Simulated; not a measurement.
# Quasiparticle gap of GaSb (F-43m)

Aim: the quasiparticle gap of GaSb (F-43m), starting from r2SCAN.

Method: r2SCAN, then G0W0 on it, plane waves, PAW.

The database entry behind the starting cell differs from later determinations by our own check (about 0.4 % long), so it need not match the best structure at ambient conditions.

## Step 1: The structure

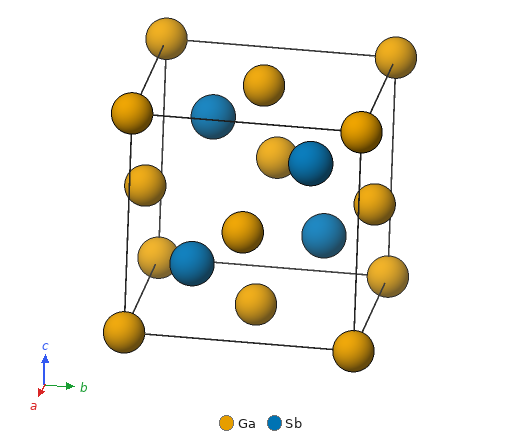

The starting structure, seen slightly off an axis (gallium orange, antimony blue). This picture shows the conventional cell, with its axes. Some periodic images of atoms are drawn too.

The cell and positions come from the Crystallography Open Database and are kept as given unless a step says otherwise. Spin-orbit coupling is left out unless a step names it.

The logs state that the PAW files were generated under PBE.

## Step 2: Bands along the symmetry lines

Levels along a band path and on the mesh show where this functional puts the band edges.

This step: DFT, r2SCAN, plane waves, PAW; PAW set soft_1.

input.yaml

```yaml
crystal:
  lattice:
    - [0.0, 3.059, 3.059]
    - [3.059, 0.0, 3.059]
    - [3.059, 3.059, 0.0]
  atoms:
    - { symbol: Ga, position: [0.0, 0.0, 0.0] }
    - { symbol: Sb, position: [0.25, 0.25, 0.25] }
kpoints:
  mp_grid: { grid: [6, 6, 6] }
  band_path:
    path:
      - [[0.0, 0.0, 0.0], [-0.5, -0.5, 0.0], [-0.375, -0.375, 0.25]]
      - [[-0.375, 0.0, 0.375], [0.0, 0.0, 0.0], [0.0, 0.0, 0.5], [-0.5, -0.25, 0.25], [-0.5, -0.5, 0.0]]
    npoints: 10
hamiltonian:
  xc: r2scan
  pseudopotentials: { kind: paw, paw: { folder: soft_1 } }
scf:
  occupations: { method: fermi_dirac, width: 0.02 }
  n_extra_bands: 4
output:
  eigenvalues: true
  write_density: true
  write_potential: true
  elf: true
  volumetric_format: npy
```

Started as:

```sh
> dft run input.yaml --threads 3 --pin off --max-ram 92160MiB --backend cuda --events-out ev --progress --plain --runs-dir out --devices 1 --max-vram 13GiB
```

Numbers of over 12 decimals in the logs are rounded to 6 here.

Output:

```text
scf.n_extra_bands = 4 over 14 filled bands (N_el = 28.0): the run solves 18 bands
GPUs: using 1 of 1 available (devices: 1).
Engine: dft, x86_64-unknown-linux-gnu
Pseudopotentials: kind: paw
Pseudopotential: Ga, paw, valence charge 13, recommended cutoff 500 eV (meta_gga), soft_1/Ga.paw
Pseudopotential: Sb, paw, valence charge 15, recommended cutoff 500 eV (meta_gga), soft_1/Sb.paw
Functional definition: r2SCAN
  parameter k0 = 0.174
  parameter k1 = 0.065
  parameter a1 = 4.9479
  exchange = r2scan_x(k0 = k0, k1 = k1, a1 = a1)
  correlation = r2scan_c
device memory: the entry about to start is reckoned to put 1.1 GiB on a device that reports 40.8 GiB free (of which the cap on the GPU budget leaves the run 13.0 GiB)
GPU FFT provider: cuFFT
GPU libraries: cuBLAS 13.8.2, cuFFT 12.4.0, cuSOLVER 12.3.4
Crystal: 2 atoms, lattice volume = 57.249 Å³
Basis set: ecut = 500 eV, 1459 PW (Γ), exchange–correlation on 128×128×128 points (64 copies of the dense FFT grid, shifted against one another)
Bands: 18, of which v1, the nominal top of the filled ones, is band 14 counted from 1 (13 counted from 0)
Symmetry: 24 space group operations
Space group: F-43m (ITA 216), of the structure as read, at distance tolerance 3.9e-5 Å
k-points: 16 of 216 (time reversal used)
Non-local potential: Ga, projectors of the file, l = 0: 2, l = 1: 2, l = 2: 3, l = 3: 1
Non-local potential: Sb, projectors of the file, l = 0: 2, l = 1: 2, l = 2: 2, l = 3: 1
PAW form: soft (Blöchl's): semilocal exchange-correlation on the pseudo side does not see the compensation charge
PAW frozen core: Ga, regenerated for the run's functional (the file was generated under x = pbe(κ = 0.804, μ = 0.219515), c = pbe(β = 0.066725))
PAW frozen core: Sb, regenerated for the run's functional (the file was generated under x = pbe(κ = 0.804, μ = 0.219515), c = pbe(β = 0.066725))
PAW one-centre angular grid: Ga, 590 points (default); XC on 160 Gauss nodes
PAW one-centre angular grid: Sb, 590 points (default); XC on 160 Gauss nodes
Initial density: superposition of atomic densities (chi_scale 0.1, normalization cell, long waves kept (reshape's long-wave potential 0.00 eV rms))
Initial wavefunctions: pseudopotential atomic-orbital guess
GPU buffer pool allocated for 32768 grid points (all kernels)
GPU transforms: local potential and band sums: pruned to the plane-wave sphere, on 32×32×32
Functional: x = r2scan, c = r2scan; τ floored in thin density (d = 2e-4 eV/Å³)
iter 1 solved again at ethr=1.73e-3 eV; its pass at ethr=3.10e-3 eV (dr2=4.85e-1 eV) is discarded
SCF iter   1: F=—  HF=-10289.865782 eV  |F-HF|=—  |Δ(HF+E_count)|=         —  Δρ=3.70e-2  dr2=4.84e-1  dr2_τ=4.90e-3  ethr=1.73e-3  ⟨swp⟩=1.0  Hψ=1978  notcnv=0
preconditioner: auto → none  [insulator: Δε(μ)=0.161 eV  Ē_g=15.583 eV  σ=0.020 eV  W_gap=0.96  n_scr=14 (ndim 8)  ℏωp=20.8 eV  f_vac=0.007  D(μ)=0.03/eV (n_scr^D=0)  ε∞_Penn≈2.8]
SCF iter   2: F=—  HF=-10289.895449 eV  |F-HF|=—  |Δ(HF+E_count)|=   2.97e-2  Δρ=1.71e-2  dr2=8.81e-2  dr2_τ=8.94e-4  ethr=1.73e-3  ⟨swp⟩=2.7  Hψ=462  notcnv=0
SCF iter   3: F=—  HF=-10289.923843 eV  |F-HF|=—  |Δ(HF+E_count)|=   2.84e-2  Δρ=7.40e-3  dr2=2.46e-2  dr2_τ=1.53e-4  ethr=3.15e-4  ⟨swp⟩=2.4  Hψ=636  notcnv=0
SCF iter   4: F=—  HF=-10289.912777 eV  |F-HF|=—  |Δ(HF+E_count)|=   1.11e-2  Δρ=7.27e-4  dr2=1.47e-4  dr2_τ=5.32e-6  ethr=8.80e-5  ⟨swp⟩=3.0  Hψ=548  notcnv=0
SCF iter   5: F=—  HF=-10289.912878 eV  |F-HF|=—  |Δ(HF+E_count)|=   1.01e-4  Δρ=3.50e-4  dr2=2.47e-5  dr2_τ=5.30e-7  ethr=5.25e-7  ⟨swp⟩=2.0  Hψ=512  notcnv=0
SCF iter   6: F=—  HF=-10289.912877 eV  |F-HF|=—  |Δ(HF+E_count)|=   1.15e-6  Δρ=3.88e-5  dr2=6.03e-7  dr2_τ=1.20e-8  ethr=8.83e-8  ⟨swp⟩=2.0  Hψ=512  notcnv=0
SCF iter   7: F=-10289.912877 eV  HF=-10289.912877 eV  |F-HF|=1.73e-8  |Δ(HF+E_count)|=   9.30e-8  Δρ=1.09e-5  dr2=3.59e-8  dr2_τ=6.02e-10  ethr=3.57e-10  ⟨swp⟩=5.1  Hψ=1154  notcnv=0
SCF 1 converged in 7 iterations: F = -10289.912877 eV  dr2 = 3.59e-8
  greatest PAW one-centre occupation: 0.994 electrons in one spin orbital (limit 2), on the Sb atom at site 1 (counted from 0), in its partial waves of l = 2
device memory: the entry about to start is reckoned to put 1.5 GiB on a device that reports 37.5 GiB free (of which the cap on the GPU budget leaves the run 13.0 GiB)
NSCF: frozen V_eff on 62 k-points, pencils in batches of 32, up to order 80
SCF converged after 7 iterations
Free energy (F): -10289.912877 eV
Harris-Foulkes:  -10289.912877 eV  (|F-HF|=1.73e-8)
Internal energy: -10289.912877 eV  (E = F + TS)
E sigma→0 (E₀):  -10289.912877 eV
Entropy (-TS):   -0.000000 eV (-0.000 meV/atom)
Fermi energy:    7.885565 eV
--- Per-component energies (eV) ---
  E_band       = -276.168264
  E_kinetic    = 273.689674
  E_local      = -3381.909574  (includes V_loc(G=0)·N_el)
  E_nonlocal   = 299.715538
  E_hartree    = 1734.538819
  E_xc         = -147.121997
  E_vxc        = -151.484152  (∫ρ·V_xc dr)
  E_paw        = -6574.759270  (= ΣΔE_a)
  E_vpaw       = -793.878907  (= ΣTr[D̂ρ^β])
  E_aug_tail   = 0.000080  (compensation charges beyond the density's cutoff)
  E_vtau       = 8.618321  (kinetic-family band-sum trace: ∫τ·v_τ [+ j·A + Jᵃ·Aᵃ] dr)
  E_ewald      = -2493.919138
  E_core_change = -0.147008  (= ΣΔE_core)
  E_smearing   = -0.000000  (= −TS)
  E_closure    = 0.000000  (closes the sum)
  Σ components = -10289.912877   (vs F -10289.912877, Δ=0.00e0)
--- Band table (eV; the first three rows and the last of 16) ---
  k-point 0: bands = [... 10 lower, -4.2861, 7.6391, 7.6391, 7.6391, 8.1100, 10.6314, 10.6314, 10.6314]
  k-point 1: bands = [... 10 lower, -3.9880, 4.9461, 7.2190, 7.2190, 8.9572, 11.2018, 11.2018, 11.9636]
  k-point 2: bands = [... 10 lower, -3.1924, 2.3311, 6.6474, 6.6474, 8.5310, 11.6838, 11.6838, 14.5572]
  k-point 15: bands = [... 10 lower, -1.6456, 0.7154, 4.3340, 4.5135, 10.4831, 10.7619, 14.1581, 14.2171]
```

Elapsed: 8.2 s, on 1 × NVIDIA H100 80GB HBM3 (shared by 6 runs) with 3 threads of AMD EPYC 7R13 (Zen 3), shared host; peak memory 0.96 GiB; 4.2 s of CPU time.

This step gave:

- filled bands: 14
- gap: 0.4709 eV
- valence top at: Γ
- conduction bottom at: Γ
- least direct gap: 0.4709 eV

Over mesh and path the gap is 0.471 eV, direct, at k = Γ.

Electronic bands along the path, in eV, zero at the top of the highest nominally filled band:

```csv
point,band 11,band 12,band 13,band 14,band 15,band 16,band 17,band 18
Γ,-11.93,0.00,0.00,0.00,0.47,2.99,2.99,2.99
X,-9.32,-7.03,-2.69,-2.69,1.13,1.49,9.31,9.31
U,-9.39,-6.84,-3.74,-2.29,1.65,4.21,7.12,7.28
jump to K,-9.39,-6.84,-3.74,-2.29,1.65,4.21,7.12,7.28
Γ,-11.93,0.00,0.00,0.00,0.47,2.99,2.99,2.99
L,-10.20,-6.57,-1.21,-1.21,0.70,4.03,4.03,6.93
W,-9.27,-6.89,-3.47,-3.25,4.03,4.63,4.83,5.12
X,-9.32,-7.03,-2.69,-2.69,1.13,1.49,9.31,9.31
```

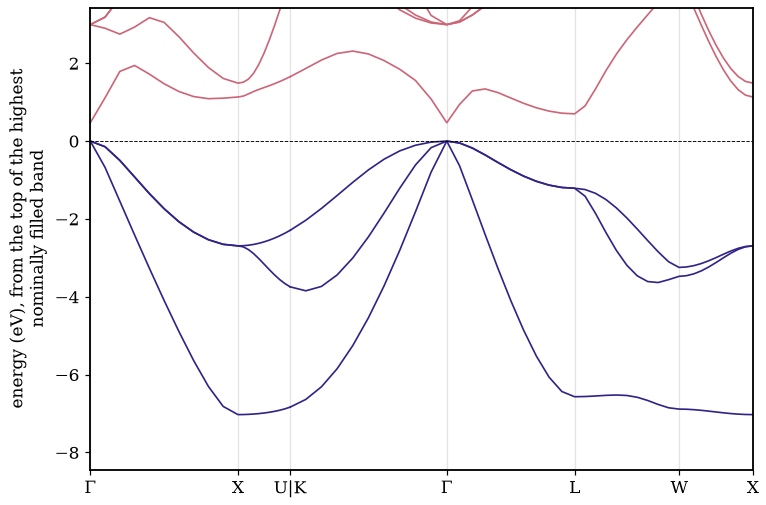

Electronic bands along the path; lines of filled and empty bands in two colours.

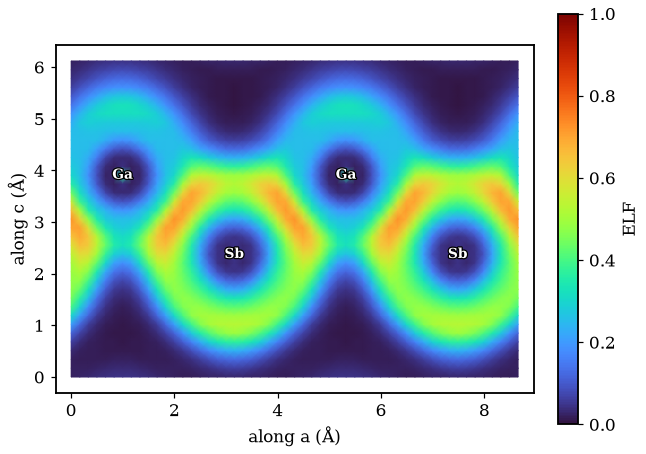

ELF in the ac plane of a cell with a along [110], b along [-110] and c along [001] of the cube at fractional y = 0.000, with atoms of Ga and Sb within 0.2 Å of it. It is the smooth field of the valence electrons, not physical close to the nuclei. The map starts off the cell's origin, so that atoms lie inside it.

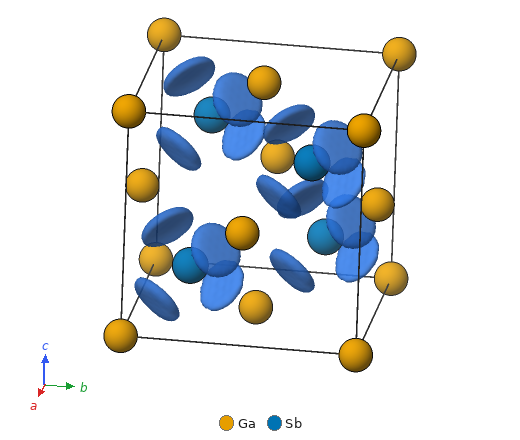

Surface of ELF = 0.64.

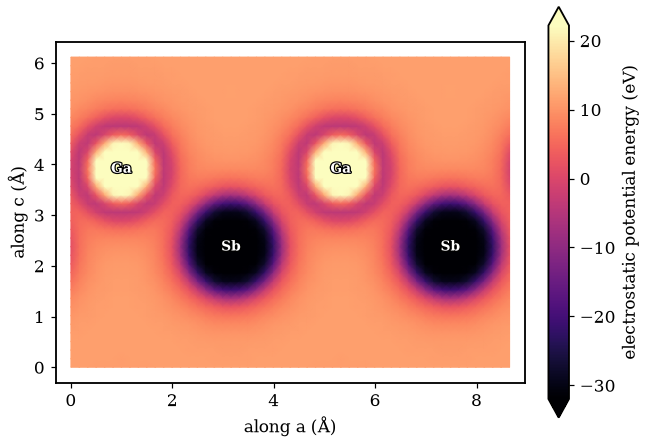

Electrostatic potential energy in the ac plane of a cell with a along [110], b along [-110] and c along [001] of the cube at fractional y = 0.000, with atoms of Ga and Sb within 0.2 Å of it. With pseudopotentials it is smooth inside the atoms' cores, unlike the true potential. The map starts off the cell's origin, so that atoms lie inside it.

## Step 3: One-shot GW

G0W0 replaces the xc potential by a self-energy built once from the orbitals of the start. Levels are corrected in the window of bands that the input names, at points of the mesh.

This step: G0W0 on r2SCAN, plane waves, PAW.

input.yaml

```yaml
crystal:
  lattice:
    - [0.0, 3.059, 3.059]
    - [3.059, 0.0, 3.059]
    - [3.059, 3.059, 0.0]
  atoms:
    - { symbol: Ga, position: [0.0, 0.0, 0.0] }
    - { symbol: Sb, position: [0.25, 0.25, 0.25] }
kpoints:
  mp_grid: { grid: [8, 8, 8] }
hamiltonian:
  xc: r2scan
  pseudopotentials: { kind: paw, source: dft }
scf:
  occupations: { method: fixed }
gw:
  n_empty_bands: 513
  ecut_chi: 250
  qp_bands: [v2, c2]
  qp_kpoints: band_edges
  screening: { model: contour_deformation }
```

Output:

```text
GPUs: using 1 of 1 available (devices: 1).
[...]
GPU FFT provider: cuFFT
GPU libraries: cuBLAS 13.8.2, cuFFT 12.4.0, cuSOLVER 12.3.4
Crystal: 2 atoms, lattice volume = 57.249 Å³
Basis set: ecut = 1300 eV, 6081 PW (Γ), exchange–correlation on 288×288×288 points (64 copies of the dense FFT grid, shifted against one another)
Bands: 26, of which v1, the nominal top of the filled ones, is band 21 counted from 1 (20 counted from 0)
Symmetry: 24 space group operations
[...]
k-points: 29 of 512 (time reversal used)
[...]
GPU buffer pool allocated for 373248 grid points (all kernels)
[...]
SCF iter   7: F=-17694.541758 eV  HF=-17694.541758 eV  |F-HF|=4.16e-8  |Δ(HF+E_count)|=   2.75e-6  Δρ=1.14e-5  dr2=3.04e-8  dr2_τ=4.23e-9  ethr=2.38e-10  ⟨swp⟩=11.5  Hψ=4996  notcnv=0
SCF 1 converged in 7 iterations: F = -17694.541758 eV  dr2 = 3.04e-8
[...]
NSCF: frozen V_eff on 29 k-points, pencils in batches of 32, up to order 104
the band table was solved once the SCF had ended and its energy, with any forces and stress, was formed, with the checks that follow a solve (3559 applications of the Hamiltonian). They found nothing against the state; the energy, forces and stress were not computed again (output.eigenvalues in the input reference)
[...]
NSCF: frozen V_eff on 29 k-points
G₀W₀ screening: q 1/29
[... further progress lines ...]
SCF converged after 7 iterations
Free energy (F): -17694.541758 eV
[...]
Internal energy: -17694.541758 eV  (E = F + TS)
E sigma→0 (E₀):  -17694.541758 eV
Fermi energy:    8.997462 eV
[...]
--- Band table (eV; the first three rows and the last of 29) ---
  k-point 0: bands = [... 17 lower, -2.9314, 8.9975, 8.9975, 8.9975, 9.4684, 11.9934, 11.9934, 11.9934, ... 1 higher]
  k-point 1: bands = [... 17 lower, -2.7622, 7.0424, 8.7339, 8.7339, 10.3406, 12.3570, 12.3570, 12.7418, ... 1 higher]
  k-point 2: bands = [... 17 lower, -2.2805, 4.9057, 8.2636, 8.2636, 10.1077, 12.9062, 12.9062, 14.6599, ... 1 higher]
  k-point 28: bands = [... 17 lower, -0.2821, 2.1146, 5.5241, 5.7532, 13.0281, 13.6300, 13.8272, 14.1185, ... 1 higher]
--- G₀W₀: contour deformation, 9 samples at zero and on the imaginary axis and 2 off it, 512 q-points, 513 empty bands' worth ---
  eigenvalues of the whole cell's RPA ε∞ on this k-mesh (on a slab, of 1 + 4πα/V) = 32.0845, 32.0845, 32.0845; static W/v taken at q = 0 is 0.031168
  bands read: the sum over 534 bands ends inside a degenerate multiplet in 3 slots, whose members it reads at an even weight; the widest, k=5: bands 534 to 535 (counted from 1) at 1/2 each
  gw.qp_kpoints: band_edges: 13 of 29 stored k-points solved, in 1 pass; an edge of the gap read off the rows below is read off those points alone
    valence top: of the k-points left out ik 10 came nearest to being solved in a further pass, in band 21 (counted from 1, as in the quasiparticle table): it holds the edge there only if its correction is more favourable than any solved in that band by at least 0.764 eV; those differ by 0.018 eV
    conduction bottom: of the k-points left out ik 18 came nearest to being solved in a further pass, in band 22 (counted from 1, as in the quasiparticle table): it holds the edge there only if its correction is more favourable than any solved in that band by at least 0.878 eV; those differ by 0.089 eV
    ik  band        ε_KS         Σx   Σc(E_QP)       V_xc       Z   E_QP_lin       E_QP  E_QP is
     0    20      8.9975   -15.2636     0.4452   -14.4165  0.7609     8.5745     8.5957  root
     0    21      8.9975   -15.2636     0.4452   -14.4165  0.7609     8.5745     8.5957  root
     0    22      9.4684   -12.2126    -3.7506   -15.8768  0.7674     9.3824     9.3819  root
     0    23     11.9934    -7.7067    -4.0027   -11.6733  0.7513    11.9574    11.9573  root
     1    20      8.7339   -15.0396     0.5155   -14.1259  0.7590     8.3155     8.3358  root
     1    21      8.7339   -15.0396     0.5155   -14.1259  0.7590     8.3155     8.3358  root
     1    22     10.3406   -10.6418    -3.6526   -14.2077  0.7630    10.2542    10.2538  root
     1    23     12.3570    -7.8447    -4.1126   -11.9097  0.7466    12.3094    12.3093  root
     2    20      8.2636   -14.8773     0.7082   -13.7700  0.7548     7.8438     7.8645  root
     2    21      8.2636   -14.8773     0.7082   -13.7700  0.7548     7.8438     7.8645  root
     2    22     10.1077    -9.6589    -3.6629   -13.2299  0.7656    10.0163    10.0159  root
     2    23     12.9062    -7.6596    -4.3089   -11.8989  0.7390    12.8369    12.8366  root
     3    20      7.9117   -14.8480     0.8683   -13.5777  0.7514     7.4880     7.5096  root
     3    21      7.9117   -14.8480     0.8683   -13.5777  0.7514     7.4880     7.5096  root
     3    22      9.8088    -9.5998    -3.5841   -13.0774  0.7675     9.7028     9.7022  root
     3    23     13.0541    -7.2284    -4.3179   -11.4534  0.7395    12.9616    12.9611  root
     4    20      7.7865   -14.8478     0.9260   -13.5186  0.7501     7.3613     7.3832  root
     4    21      7.7865   -14.8478     0.9260   -13.5186  0.7501     7.3613     7.3832  root
     4    22      9.6990    -9.6244    -3.5561   -13.0695  0.7681     9.5885     9.5879  root
     4    23     13.0311    -7.0665    -4.2890   -11.2546  0.7413    12.9307    12.9302  root
     5    20      8.2921   -14.6983     0.6540   -13.6502  0.7551     7.8785     7.8979  root
     5    21      8.2921   -14.6983     0.6540   -13.6502  0.7551     7.8785     7.8979  root
     5    22     10.9514    -9.9910    -3.7135   -13.6299  0.7574    10.8772    10.8768  root
     5    23     11.7825    -8.6748    -3.9551   -12.4923  0.7579    11.6458    11.6449  root
     8    20      6.7669   -14.4515     1.1720   -12.8886  0.7364     6.3565     6.3760  root
     8    21      7.4870   -14.7000     1.0436   -13.2537  0.7463     7.0624     7.0844  root
     8    22     10.7229    -9.4644    -3.7382   -13.0930  0.7614    10.6139    10.6134  root
     8    23     12.8268    -6.8755    -4.2497   -10.9809  0.7446    12.6836    12.6825  root
    11    20      7.5773   -14.2257     0.8786   -12.9558  0.7473     7.1667     7.1860  root
    11    21      8.6827   -15.1479     0.5605   -14.1859  0.7584     8.2601     8.2812  root
    11    22     10.9233   -10.1832    -3.8893   -14.0150  0.7574    10.8661    10.8659  root
    11    23     12.4632    -7.5658    -4.2261   -11.7478  0.7432    12.4192    12.4190  root
    12    20      7.2607   -14.5041     1.1277   -12.9781  0.7423     6.8414     6.8624  root
    12    21      7.2607   -14.5041     1.1277   -12.9781  0.7423     6.8414     6.8624  root
    12    22     10.4740    -7.7197    -3.5740   -11.1730  0.7659    10.3540    10.3533  root
    12    23     12.0484    -7.8284    -4.1969   -11.8693  0.7526    11.8936    11.8924  root
    17    20      6.5527   -14.4610     1.4540   -12.6099  0.7310     6.1343     6.1555  root
    17    21      6.5527   -14.4610     1.4540   -12.6099  0.7310     6.1343     6.1555  root
    17    22     10.1079    -7.5520    -3.5001   -10.9056  0.7690     9.9624     9.9614  root
    17    23     11.0682    -6.7903    -3.8361   -10.4395  0.7662    10.8829    10.8813  root
    20    20      6.3065   -14.4473     1.5647   -12.4874  0.7266     5.8903     5.9113  root
    20    21      6.3065   -14.4473     1.5647   -12.4874  0.7266     5.8903     5.9113  root
    20    22     10.1335    -7.7283    -3.5396   -11.1293  0.7678     9.9956     9.9948  root
    20    23     10.4891    -6.5092    -3.6478    -9.9483  0.7721    10.2822    10.2804  root
    23    20      5.8091   -14.3137     1.7097   -12.2201  0.7158     5.4075     5.4252  root
    23    21      7.0241   -14.4195     1.2143   -12.8033  0.7396     6.6002     6.6222  root
    23    22     11.6014    -8.9834    -4.0967   -12.9916  0.7515    11.5132    11.5128  root
    23    23     12.7355    -6.5200    -4.1614   -10.4910  0.7486    12.5469    12.5451  root
    28    20      5.5241   -14.1682     1.9408   -11.8425  0.7082     5.1212     5.1392  root
    28    21      5.7532   -13.8582     1.7729   -11.7002  0.7124     5.3493     5.3680  root
    28    22     13.0281    -8.7315    -4.7176   -13.3764  0.7232    12.9557    12.9554  root
    28    23     13.6300    -6.5867    -4.2929   -10.6171  0.7413    13.3703    13.3676  root
```

Run time: 5.8 min. Hardware: 1 × NVIDIA H100 80GB HBM3 (shared by 6 runs) with 3 threads; peak memory 5.7 GiB.

Numbers from this step:

| Item | Value |
| --- | --- |
| bands summed | 534 |
| RPA ε∞ on this mesh (eigenvalues) | 32.08, 32.08, 32.08 |
| plane waves in the screening matrix | 531 |
| q-points in the mesh | 512 |
| G0W0 gap over the corrected points | 0.7863 eV |
| k of the valence top | 0, 0, 0 |
| k of the conduction bottom | 0, 0, 0 |
| starting gap on the mesh | 0.4710 eV |
| Z at the valence top | 0.7609 |
| Z at the conduction bottom | 0.7674 |
| least direct G0W0 gap over the corrected points | 0.7863 eV |

Over 13 of 29 irreducible mesh points the G0W0 gap is 0.786 eV, direct, at k = Γ. The r2SCAN gap of this run on the mesh is 0.471 eV. The two states that bound the G0W0 gap lie that far apart at the start, so the correction of the gap is 0.786 − 0.471 = +0.315 eV. The start of this run differs from the step before in mesh (6×6×6 and 8×8×8), files (soft_1 PAW and hard PAW) and plane-wave cutoff (500 eV and 1300 eV).

Labels follow the order of the start: v1 is the top filled band, c1 the lowest empty one; levels that stay degenerate share a row, the window can cut a multiplet, doubted levels are not marked in this list, bands outside the window were not corrected, and the list may be a part of the corrected levels. The levels before and after the correction (eV, zero at the valence-band top of each column):

```csv
,conduction bottom,valence top
Kohn-Sham,0.47,0.00
G0W0,0.79,0.00
```

```csv
,level,occupation,energy (eV)
Kohn-Sham,Γ v2-v1,2,0.000
Kohn-Sham,Γ c1,0,0.471
Kohn-Sham,Γ c2,0,2.996
G0W0,Γ v2-v1,2,0.000
G0W0,Γ c1,0,0.786
G0W0,Γ c2,0,3.362
```

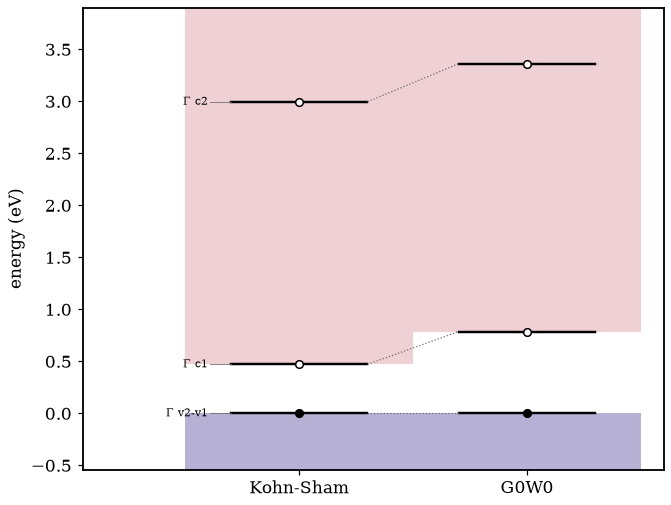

Levels before and after the correction. Shaded: valence and conduction bands. Filled marks are occupied levels, open marks empty ones.

The parts of the quasiparticle energy for the two states that bound the G0W0 gap, in eV on the run's own scale (QP = start + Σx + Σc − Vxc, with Σc at the quasiparticle energy):

```csv
edge,k,band,start,Σx,Σc,Vxc,Z,QP
valence top,Γ,20,8.998,−15.264,0.445,−14.416,0.761,8.596
conduction bottom,Γ,22,9.468,−12.213,−3.751,−15.877,0.767,9.382
```

(Part 1 of 2 ends here.)

[Paths, hosts, dates, memory and timing lines, banners, echoed tables and standing remarks are left out of the program output.]

[Logs are printed without paths, hosts, clocks, repeated set-up lines and the standing remarks that a program may print on its own settings, such as how far it seeks lower states.]

[Runs of the session that timed out or met a known fault of the program may be left out.]

[Cells called generated may have been cut or substituted from an entry of the Crystallography Open Database or the Materials Project.]

[Hosts, paths, dates, database ids (printed as entryN), source tags and the programs' standing remarks are cut or masked in the printed files.]

[Where an RPA ε∞ is given, it is that of the G0W0 mesh and is not shown converged in it. Names of k-points follow the symmetry that the program found, which can be lower than the space group named. Band edges on a path are those of the sampled points; other points can move an edge, and change direct to indirect where valleys lie close.]

[Hybrid gaps are those of their k-mesh and are not shown converged in it.]
